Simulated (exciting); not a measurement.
**ZrO2: the Zr L₃ edge from the Bethe–Salpeter equation**

Aim: the Zr L₃ absorption edge of ZrO2 with the electron–hole interaction treated explicitly, and what each term of the kernel does.

Main program and level: exciting sodium; X-ray absorption, core-level Bethe-Salpeter equation, exchange and statically screened direct term, Tamm-Dancoff, all-electron LAPW+lo PBE.

### 1. Starting point

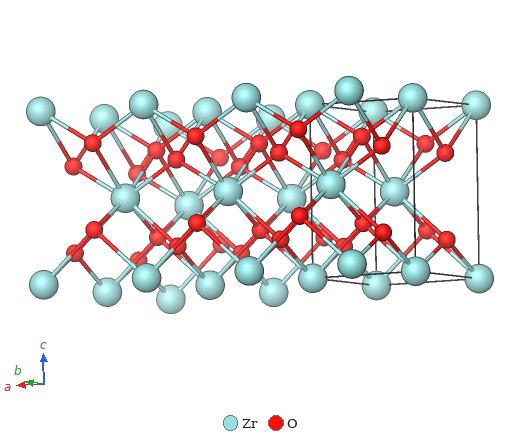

Start, viewed from a free direction; zirconium light teal, oxygen red. 3×2×1 cells are drawn. Some periodic images of atoms are drawn too.

Structure file:

```cif
data_structure
_symmetry_space_group_name_H-M 'P 1'
_symmetry_Int_Tables_number 1
_cell_length_a 3.5961
_cell_length_b 3.5961
_cell_length_c 5.1770
_cell_angle_alpha 90.000
_cell_angle_beta 90.000
_cell_angle_gamma 90.000
_cell_volume 66.95
loop_
_atom_site_label
_atom_site_type_symbol
_atom_site_fract_x
_atom_site_fract_y
_atom_site_fract_z
_atom_site_occupancy
Zr1 Zr 0.50000 0.50000 0.50000 1
Zr2 Zr 0.00000 0.00000 0.00000 1
O3 O 0.50000 0.00000 0.79700 1
O4 O 0.50000 0.00000 0.29700 1
O5 O 0.00000 0.50000 0.70300 1
O6 O 0.00000 0.50000 0.20300 1
```

Differences between curves are given as r.m.s. difference over r.m.s. height.

### 2. Ground state

The species files are the program's own, with muffin-tin radii set in the input.

Contents of input.xml:

```
<input>
  <title>ZrO2</title>
  <structure speciespath="." autormt="false" epslat="1.0e-5">
    <crystal>
      <basevect>6.7956441155 0.0000000000 0.0000000000</basevect>
      <basevect>0.0000000000 6.7956441155 0.0000000000</basevect>
      <basevect>0.0000000000 0.0000000000 9.7831121454</basevect>
    </crystal>
    <species speciesfile="Zr.xml" rmt="2.213">
      <atom coord="0.5000000000 0.5000000000 0.5000000000"/>
      <atom coord="0.0000000000 0.0000000000 0.0000000000"/>
    </species>
    <species speciesfile="O.xml" rmt="1.604">
      <atom coord="0.5000000000 0.0000000000 0.7970000000"/>
      <atom coord="0.5000000000 0.0000000000 0.2970000000"/>
      <atom coord="0.0000000000 0.5000000000 0.7030000000"/>
      <atom coord="0.0000000000 0.5000000000 0.2030000000"/>
    </species>
  </structure>
  <groundstate do="fromscratch" xctype="GGA_PBE" ngridk="4 4 3" rgkmax="7" gmaxvr="14" nempty="8" swidth="0.001" maxscl="100" epsengy="1e-5"/>
</input>
```

Command:

```
> OMP_NUM_THREADS=1 mpirun -n 2 exciting
```

Output:

```text
EXCITING SODIUM started
********************************************************************************
* Ground-state run starting from atomic densities                              *
********************************************************************************
+ Starting initialization                                                      +
 Lattice vectors (cartesian) :
      6.7956441155      0.0000000000      0.0000000000
      0.0000000000      6.7956441155      0.0000000000
      0.0000000000      0.0000000000      9.7831121454
 Reciprocal lattice vectors (cartesian) :
      0.9245901051      0.0000000000      0.0000000000
      0.0000000000      0.9245901051      0.0000000000
      0.0000000000      0.0000000000      0.6422481122
 Unit cell volume                           :     451.7917393763
 Brillouin zone volume                      :       0.5490366287
 Species :    1 (Zr)
     parameters loaded from                 :    Zr.xml
     name                                   :    zirconium
     nuclear charge                         :     -40.00000000
     electronic charge                      :      40.00000000
     atomic mass                            :  166291.17910000
     muffin-tin radius                      :       2.21300000
     # of radial points in muffin-tin       :     400
     atomic positions (lattice) :
       1 :   0.00000000  0.00000000  0.00000000
       2 :   0.50000000  0.50000000  0.50000000
 Species :    2 (O)
     parameters loaded from                 :    O.xml
     name                                   :    oxygen
     nuclear charge                         :      -8.00000000
     electronic charge                      :       8.00000000
     atomic mass                            :   29165.12203000
     muffin-tin radius                      :       1.60400000
     # of radial points in muffin-tin       :     250
     atomic positions (lattice) :
       1 :   0.00000000  0.50000000  0.29700000
       2 :   0.00000000  0.50000000  0.79700000
       3 :   0.50000000  0.00000000  0.20300000
       4 :   0.50000000  0.00000000  0.70300000
 Total number of atoms per unit cell        :       6
 Spin treatment                             :    spin-unpolarised
 Number of Bravais lattice symmetries       :      16
 Number of crystal symmetries               :      16
 k-point grid                               :       4    4    3
 Total number of k-points                   :      12
 k-point set is reduced with crystal symmetries
 R^MT_min * |G+k|_max (rgkmax)              :       7.00000000
 Species with R^MT_min                      :       2 (O)
 Maximum |G+k| for APW functions            :       4.36408978
 Maximum |G| for potential and density      :      14.00000000
 G-vector grid sizes                        :      32    32    45
 Total number of G-vectors                  :   20919
 Maximum angular momentum used for
     APW functions                          :       8
     computing H and O matrix elements      :       8
     potential and density                  :       8
     inner part of muffin-tin               :       2
 Total nuclear charge                       :    -112.00000000
 Total electronic charge                    :     112.00000000
 Total core charge                          :      64.00000000
 Total valence charge                       :      48.00000000
 Number of empty states                     :       8
 Total number of valence states             :      33
 Maximum Hamiltonian size                   :     691
 Maximum number of plane-waves              :     649
 Total number of local-orbitals             :      42
 Exchange-correlation type                  :      20
     Perdew-Burke-Ernzerhof, Phys. Rev. Lett. 77, 3865 (1996)
     Generalised gradient approximation (GGA)
 Smearing scheme                            :    Gaussian
 Smearing width                             :       0.00100000
 Using multisecant Broyden potential mixing
+ Ending initialization                                                        +
********************************************************************************
* Groundstate module started                                                   *
********************************************************************************
 Output level for this task is set to normal
+ Self-consistent loop started                                                 +
 Density and potential initialised from atomic data
+ SCF iteration number :    1                                                  +
 Total energy                               :     -7494.18819630
 _______________________________________________________________
 Fermi energy                               :         0.29723082
 Kinetic energy                             :      7748.50865689
 Coulomb energy                             :    -14978.57422605
 Exchange energy                            :      -258.94446500
 Correlation energy                         :        -5.17816214
 DOS at Fermi energy (states/Ha/cell)       :         0.00000000
 Electron charges :
     core                                   :        64.00000000
     core leakage                           :         0.00009194
     valence                                :        48.00000000
     interstitial                           :         7.91279801
     charge in muffin-tin spheres :
                  atom     1    Zr          :        36.34783926
                  atom     2    Zr          :        36.34783926
                  atom     3     O          :         7.84788087
                  atom     4     O          :         7.84788087
                  atom     5     O          :         7.84788087
                  atom     6     O          :         7.84788087
     total charge in muffin-tins            :       104.08720199
     total charge                           :       112.00000000
 Estimated fundamental gap                  :         0.28034190
        valence-band maximum at    4      0.2500  0.2500  0.0000
     conduction-band minimum at    1      0.0000  0.0000  0.0000
[... further iterations ...]
| Convergence targets achieved. Performing final SCF iteration                 +
 Total energy                               :     -7499.91890961
 _______________________________________________________________
 Fermi energy                               :         0.35527487
 Kinetic energy                             :      7738.97913271
 Coulomb energy                             :    -14975.83257186
 Exchange energy                            :      -257.85253157
 Correlation energy                         :        -5.21293890
 DOS at Fermi energy (states/Ha/cell)       :         0.00000000
 Electron charges :
     core                                   :        64.00000000
     core leakage                           :         0.00008857
     valence                                :        48.00000000
     interstitial                           :         9.15777268
     charge in muffin-tin spheres :
                  atom     1    Zr          :        36.89399259
                  atom     2    Zr          :        36.89399259
                  atom     3     O          :         7.26356054
                  atom     4     O          :         7.26356054
                  atom     5     O          :         7.26356054
                  atom     6     O          :         7.26356054
     total charge in muffin-tins            :       102.84222732
     total charge                           :       112.00000000
 Estimated fundamental gap                  :         0.14815895
        valence-band maximum at    4      0.2500  0.2500  0.0000
     conduction-band minimum at    1      0.0000  0.0000  0.0000
+ Self-consistent loop stopped                                                 +
 STATE.OUT is written
********************************************************************************
* Groundstate module stopped                                                   *
********************************************************************************
 Total time spent (seconds)                 :        87.01
| EXCITING SODIUM stopped                                                      =
```

The job ended after 88 s (2 MPI ranks of Arm Neoverse V2, shared host).

The mesh shows a gap of 4.03 eV. Core levels (Dirac, from the valence top):

| atom | level | energy (eV) |
| --- | --- | --- |
| Zr | 2s1/2 | -2461.4 |
| Zr | 2p1/2 | -2252.5 |
| Zr | 2p3/2 | -2166.6 |
| Zr | 3s1/2 | -397.5 |
| Zr | 3p1/2 | -319.8 |
| Zr | 3p3/2 | -306.1 |
| Zr | 3d3/2 | -169.1 |
| Zr | 3d5/2 | -166.6 |
| O | 1s1/2 | -503.6 |

### 3. A richer basis for the empty states

Each species file gets more local orbitals, built from u and its energy derivative at 0.15 Ha and u at 0.9 Ha.

input.xml is that of step 2.

Contents of SPECIES.xml, added lines:

```
<lo l="L">  <!-- L = 0, 1, 2 -->
  <wf matchingOrder="0" trialEnergy="0.1500" searchE="false"/>
  <wf matchingOrder="1" trialEnergy="0.1500" searchE="false"/>
  <wf matchingOrder="0" trialEnergy="0.9000" searchE="false"/>
</lo>
```

Command:

```
> OMP_NUM_THREADS=1 mpirun -n 2 exciting
```

Output:

```text
EXCITING SODIUM started
********************************************************************************
* Ground-state run starting from atomic densities                              *
********************************************************************************
+ Starting initialization                                                      +
[... lattice and species ...]
 Spin treatment                             :    spin-unpolarised
 Number of Bravais lattice symmetries       :      16
[...]
valence-band maximum at    4      0.2500  0.2500  0.0000
     conduction-band minimum at    1      0.0000  0.0000  0.0000
+ Self-consistent loop stopped                                                 +
 STATE.OUT is written
********************************************************************************
* Groundstate module stopped                                                   *
********************************************************************************
 Total time spent (seconds)                 :        90.82
| EXCITING SODIUM stopped                                                      =
[key lines of the parts left out:]
Total energy                               :     -7499.92061076
Fermi energy                               :         0.35581988
```

Wall time 92 s (2 MPI ranks).

Against the first ground state the total energy moves by -8 meV an atom and the gap by 0.00 eV.

(Part 1 of 3 ends here.)

[Banner, clock and machine lines of the logs are left out without a mark of their own.]

[Logs are printed without paths, hosts, clocks, repeated set-up lines and the standing remarks that a program may print on its own settings, such as how far it seeks lower states.]

[Hosts, paths, dates, database ids (printed as entryN), source tags and the programs' standing remarks are cut or masked in the printed files.]
